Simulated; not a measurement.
CH6N2O2: geometry relaxation

- system: CH6N2O2
- method: RKS PBE0-D4/def2-SVP

The input holds or restrains some coordinates. Figures and captions count atoms from 1; the log counts them from 0 in places.

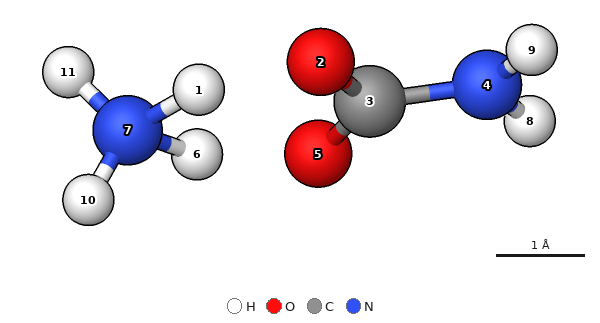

Fig. 1: The starting structure (ball-and-stick view, seen at a tilt; atoms are numbered from 1 in the order of the input). Bond lengths as drawn: C–N 1.36 Å, C–O 1.26 Å and H–N 1.00 to 1.13 Å.

## Results in brief

- outcome: converged under the restraints of the input
- total energy: −8194.9269 eV
- mean-field energy: −8194.7904 eV
- dispersion energy: −0.1365 eV
- SCF solution under orbital rotations: stable
- largest force (length of the vector) at the end, held atoms and coordinates included: 0.123 eV/Å
- dipole moment: 2.51 D
- hardware: 4 threads of Arm Neoverse V1, 23 GiB of memory available, shared host
- wall time: 12 s (CPU time 25 s)
- peak memory: 0.21 GiB

## The input
```yaml
crystal:
  periodic: [false, false, false]
  atoms:
    - {symbol: H, position_ang: [-0.916500, 0.137400, -1.002400]}
    - {symbol: O, position_ang: [-0.635500, -0.960900, -0.107700]}
    - {symbol: C, position_ang: [0.304200, -0.535800, 0.619000]}
    - {symbol: N, position_ang: [0.762800, -1.361500, 1.597500]}
    - {symbol: O, position_ang: [0.841400, 0.601400, 0.518700]}
    - {symbol: H, position_ang: [0.124600, 1.238200, -0.561300]}
    - {symbol: N, position_ang: [-0.684400, 1.189300, -1.352500]}
    - {symbol: H, position_ang: [1.560900, -1.088300, 2.140400]}
    - {symbol: H, position_ang: [0.415700, -2.301400, 1.653400]}
    - {symbol: H, position_ang: [-0.332800, 1.236300, -2.300200]}
    - {symbol: H, position_ang: [-1.440400, 1.845400, -1.204800]}
basis:
  gaussian: {orbitals: def2-SVP}
hamiltonian: {xc: pbe0, dispersion: d4}
relax: {f_tol: 0.04, max_steps: 150, escape_saddle: false, constraints: [{distance: [4, 5]}, {distance: [0, 6]}, {distance: [0, 1]}, {distance: [5, 6]}]}
```

Launch command:
```bash
dft run in.yaml --threads 4 --pin off --events-out ev --progress --plain --max-ram 9574MiB
```

## The program's output
```
Functional definition: PBE0
  name "PBE0"
  cite "Adamo & Barone, J. Chem. Phys. 110, 6158 (1999) doi:10.1063/1.478522"
  cite "Perdew, Burke & Ernzerhof, Phys. Rev. Lett. 77, 3865 (1996) doi:10.1103/PhysRevLett.77.3865"
  parent pbe
  parameter a = 0.25
  parameter kappa = 0.804
  parameter beta = 0.06672455060314922
  exchange = (1 - a)*pbe_x(kappa = kappa, mu = beta*pi^2/3) + a*exact_x
  correlation = pbe_c(beta = beta)
1107 factors; integrals over basis functions are off by at most 3.9e-4 eV
mean field evaluation 1: about -8185.9934 eV, gradient 7.0e1 eV
mean field evaluation 2: about -8183.1747 eV, gradient 8.0e1 eV
mean field evaluation 4: about -8194.7149 eV, gradient 2.3e0 eV
mean field evaluation 8: about -8194.7820 eV, gradient 2.6e-2 eV
mean field evaluation 16: about -8194.7820 eV, gradient 1.0e-5 eV
mean field -8194.78203558 eV, -301.1526851849 hartree, gradient 1.0e-5 eV, S^2 0.000000; 0 other end points of the search recorded, 0 dependent functions left out
the calculation of the forces begins
reference -8194.78205762 eV, -301.1526859949 hartree; 21, 21 occupied and 79, 79 virtual orbitals, 1107 factors
relax step   1: F+E_penalty+E_count = -8194.91884719 eV  Δ(F+E_penalty+E_count) = +0.000e0 eV  max|allowed force component| = 4.185e-1 eV/Å  Δτ_max = 0.0000 Å  (27 SCF iters, accepted)
  distance O 4 - H 5 held at 1.444201 Å   reaction = +2.3088e-1 eV/Å
  distance H 0 - N 6 held at 1.132667 Å   reaction = +2.2991e-1 eV/Å
  distance H 0 - O 1 held at 1.444199 Å   reaction = +2.3030e-1 eV/Å
  distance H 5 - N 6 held at 1.132638 Å   reaction = +2.2965e-1 eV/Å
these checks for a lower state are left out or cut short: starts, cluster_reference, orbital_swaps, neighbouring_geometries, increment
1107 factors; integrals over basis functions are off by at most 4.0e-4 eV
mean field -8194.78956086 eV, -301.1529617337 hartree, gradient 1.3e-5 eV, S^2 0.000000; 0 other end points of the search recorded, 0 dependent functions left out
the calculation of the forces begins
reference -8194.78958293 eV, -301.1529625447 hartree; 21, 21 occupied and 79, 79 virtual orbitals, 1107 factors
relax step   2: F+E_penalty+E_count = -8194.92613259 eV  Δ(F+E_penalty+E_count) = -7.285e-3 eV  max|allowed force component| = 1.175e-1 eV/Å  Δτ_max = 0.0082 Å  (32 SCF iters, accepted)
  distance O 4 - H 5 held at 1.444201 Å   reaction = +1.5510e-1 eV/Å
  distance H 0 - N 6 held at 1.132667 Å   reaction = +1.1792e-1 eV/Å
  distance H 0 - O 1 held at 1.444199 Å   reaction = +1.5493e-1 eV/Å
  distance H 5 - N 6 held at 1.132638 Å   reaction = +1.1745e-1 eV/Å
these checks for a lower state are left out or cut short: starts, cluster_reference, orbital_swaps, neighbouring_geometries, increment
1107 factors; integrals over basis functions are off by at most 4.0e-4 eV
mean field -8194.78942998 eV, -301.1529569241 hartree, gradient 1.3e-5 eV, S^2 0.000000; 0 other end points of the search recorded, 0 dependent functions left out
the calculation of the forces begins
reference -8194.78945208 eV, -301.1529577360 hartree; 21, 21 occupied and 79, 79 virtual orbitals, 1107 factors
relax step   3: F+E_penalty+E_count = -8194.92591976 eV  Δ(F+E_penalty+E_count) = +2.128e-4 eV  max|allowed force component| = 1.315e-1 eV/Å  Δτ_max = 0.0099 Å  (31 SCF iters, rejected (line search))
  distance O 4 - H 5 held at 1.444201 Å   reaction = +1.1799e-1 eV/Å
  distance H 0 - N 6 held at 1.132667 Å   reaction = +6.7406e-2 eV/Å
  distance H 0 - O 1 held at 1.444199 Å   reaction = +1.1815e-1 eV/Å
  distance H 5 - N 6 held at 1.132638 Å   reaction = +6.6825e-2 eV/Å
these checks for a lower state are left out or cut short: starts, cluster_reference, orbital_swaps, neighbouring_geometries, increment
1107 factors; integrals over basis functions are off by at most 4.0e-4 eV
mean field evaluation 32: about -8194.7896 eV, gradient 5.4e-1 eV
mean field -8194.79037562 eV, -301.1529916755 hartree, gradient 1.0e-5 eV, S^2 0.000000; 0 other end points of the search recorded, 0 dependent functions left out
the calculation of the forces begins
reference -8194.79039771 eV, -301.1529924874 hartree; 21, 21 occupied and 79, 79 virtual orbitals, 1107 factors
relax step   4: F+E_penalty+E_count = -8194.92689557 eV  Δ(F+E_penalty+E_count) = -7.630e-4 eV  max|allowed force component| = 1.080e-2 eV/Å  Δτ_max = 0.0050 Å  (25 SCF iters, accepted)
```

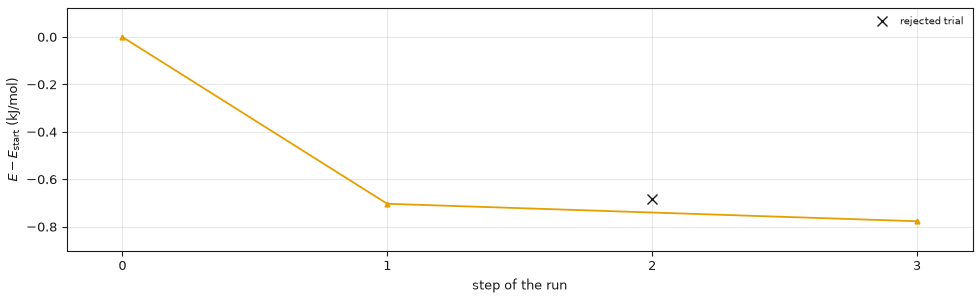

Fig. 2: Progress of the restrained relaxation, step by step (the first geometry is step 0 here and step 1 in the log). The largest move after the best rigid fit is that of H11, 0.012 Å. Largest moves by element: H 0.012 Å, O 0.008 Å, N 0.007 Å, C 0.006 Å. Among the contacts that change: C3–O5 1.262 → 1.269 Å, N7–H10 1.012 → 1.017 Å, N4–H8 1.003 → 1.008 Å. The energy falls by 0.78 kJ/mol in 3 geometry steps. The largest force component left free by the constraints goes from 0.42 to 0.011 eV/Å. The line search rejected the trial step at point 2 (counted from 0) and went back. (Atoms are counted from 1 in the order of the input.)

```
  distance O 4 - H 5 held at 1.444201 Å   reaction = +1.2268e-1 eV/Å
  distance H 0 - N 6 held at 1.132667 Å   reaction = +6.9149e-2 eV/Å
  distance H 0 - O 1 held at 1.444199 Å   reaction = +1.2293e-1 eV/Å
  distance H 5 - N 6 held at 1.132638 Å   reaction = +6.8605e-2 eV/Å
1107 factors; integrals over basis functions are off by at most 4.0e-4 eV
mean field -8194.79037562 eV, -301.1529916755 hartree, gradient 1.0e-5 eV, S^2 0.000000; 1 other end points of the search recorded, 0 dependent functions left out
the calculation of the forces begins
reference -8194.79039771 eV, -301.1529924874 hartree; 21, 21 occupied and 79, 79 virtual orbitals, 1107 factors
Total energy: -8194.92691766 eV, -301.1580095030 hartree
Atom 0 at    -0.911215     0.139497    -0.998755 Å, force     0.036132    -0.029769     0.054115 eV/Å
Atom 1 at    -0.642422    -0.963905    -0.106586 Å, force    -0.024455     0.093012    -0.076830 eV/Å
Atom 2 at     0.301795    -0.535852     0.624913 Å, force     0.006226    -0.010189     0.010800 eV/Å
Atom 3 at     0.762503    -1.363982     1.604120 Å, force    -0.008782     0.010402    -0.005184 eV/Å
Atom 4 at     0.842833     0.607318     0.523425 Å, force    -0.060290     0.054856    -0.091933 eV/Å
Atom 5 at     0.121678     1.232132    -0.560668 Å, force     0.012344    -0.055002     0.044153 eV/Å
Atom 6 at    -0.684365     1.190381    -1.355288 Å, force     0.035153    -0.061792     0.069850 eV/Å
Atom 7 at     1.570588    -1.088605     2.140538 Å, force     0.001754    -0.001049    -0.001783 eV/Å
Atom 8 at     0.416272    -2.309770     1.650882 Å, force     0.001808    -0.000966    -0.001720 eV/Å
Atom 9 at    -0.333628     1.241072    -2.308671 Å, force     0.000181     0.000367    -0.001289 eV/Å
Atom 10 at    -1.444039     1.851814    -1.213810 Å, force    -0.000071     0.000128    -0.000179 eV/Å
Dipole moment:    -0.149017     0.301450    -0.400475 e Å
```

## Trajectory as extended XYZ (Å, eV, eV/Å), 4 frames, from step=1 to step=4
```
11
Properties=species:S:1:pos:R:3:forces:R:3 step=1 energy=-8194.91885
H    -0.9165    0.1374   -1.0024    0.1262   0.0255   0.1060
O    -0.6355   -0.9609   -0.1077   -0.4158  -0.1470  -0.3607
C     0.3042   -0.5358    0.6190    0.0585  -0.1290   0.1901
N     0.7628   -1.3615    1.5975   -0.0241  -0.0109   0.0267
O     0.8414    0.6014    0.5187    0.2135   0.5203  -0.0935
H     0.1246    1.2382   -0.5613   -0.0460  -0.1569   0.0334
N    -0.6844    1.1893   -1.3525    0.1234  -0.2164   0.2476
H     1.5609   -1.0883    2.1404    0.1963   0.0948   0.1166
H     0.4157   -2.3014    1.6534   -0.0996  -0.2080  -0.0105
H    -0.3328    1.2363   -2.3002    0.0467   0.0513  -0.2372
H    -1.4404    1.8454   -1.2048   -0.1792   0.1764  -0.0186
11
Properties=species:S:1:pos:R:3:forces:R:3 step=2 energy=-8194.92613
H    -0.9110    0.1399   -0.9999    0.0420  -0.0243   0.0580
O    -0.6394   -0.9636   -0.1087   -0.1454   0.0518  -0.1274
C     0.3009   -0.5348    0.6242    0.0942  -0.0923   0.0131
N     0.7640   -1.3640    1.6008   -0.0202   0.0024   0.0281
O     0.8437    0.6053    0.5204   -0.0201   0.1848  -0.0741
H     0.1218    1.2323   -0.5620    0.0070  -0.0620   0.0430
N    -0.6853    1.1914   -1.3555    0.0714  -0.1209   0.1317
H     1.5671   -1.0894    2.1430    0.0403   0.0355   0.0150
H     0.4160   -2.3077    1.6543   -0.0321  -0.0390  -0.0154
H    -0.3334    1.2401   -2.3074   -0.0045   0.0247  -0.0501
H    -1.4445    1.8506   -1.2090   -0.0327   0.0392  -0.0219
11
Properties=species:S:1:pos:R:3:forces:R:3 step=3 energy=-8194.92592 accepted=F
H    -0.9115    0.1410   -0.9978    0.0277  -0.0379   0.0452
O    -0.6428   -0.9639   -0.1075    0.0570   0.0859  -0.0985
C     0.3079   -0.5391    0.6186   -0.1315   0.0754   0.1243
N     0.7648   -1.3651    1.6015    0.0351  -0.0237  -0.0206
O     0.8431    0.6080    0.5228   -0.0354  -0.0122  -0.1376
H     0.1199    1.2321   -0.5604    0.0223  -0.0441   0.0428
N    -0.6856    1.1916   -1.3556    0.0349  -0.0658   0.0803
H     1.5683   -1.0887    2.1450   -0.0129   0.0044  -0.0220
H     0.4144   -2.3094    1.6555    0.0020   0.0192  -0.0152
H    -0.3331    1.2406   -2.3089   -0.0153   0.0081   0.0164
H    -1.4456    1.8530   -1.2130    0.0161  -0.0094  -0.0151
11
Properties=species:S:1:pos:R:3:forces:R:3 step=4 energy=-8194.92690
H    -0.9112    0.1395   -0.9988    0.0361  -0.0298   0.0541
O    -0.6424   -0.9639   -0.1066   -0.0245   0.0930  -0.0768
C     0.3018   -0.5359    0.6249    0.0062  -0.0102   0.0108
N     0.7625   -1.3640    1.6041   -0.0088   0.0104  -0.0052
O     0.8428    0.6073    0.5234   -0.0603   0.0549  -0.0919
H     0.1217    1.2321   -0.5607    0.0123  -0.0550   0.0442
N    -0.6844    1.1904   -1.3553    0.0352  -0.0618   0.0698
H     1.5706   -1.0886    2.1405    0.0018  -0.0010  -0.0018
H     0.4163   -2.3098    1.6509    0.0018  -0.0010  -0.0017
H    -0.3336    1.2411   -2.3087    0.0002   0.0004  -0.0013
H    -1.4440    1.8518   -1.2138   -0.0001   0.0001  -0.0002
```

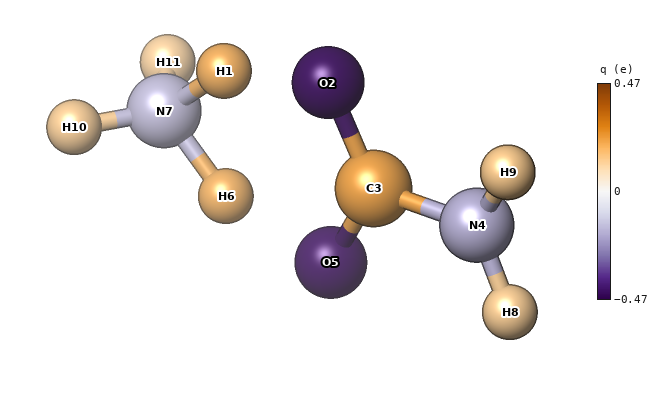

Fig. 3: Mulliken charges, as the colour of each atom (ball-and-stick view, seen at a tilt; atoms are numbered from 1 in the order of the input; Mulliken charges depend strongly on the basis). By element: H +0.14 to +0.22, O −0.45, C +0.24 and N −0.18 to −0.17 e.
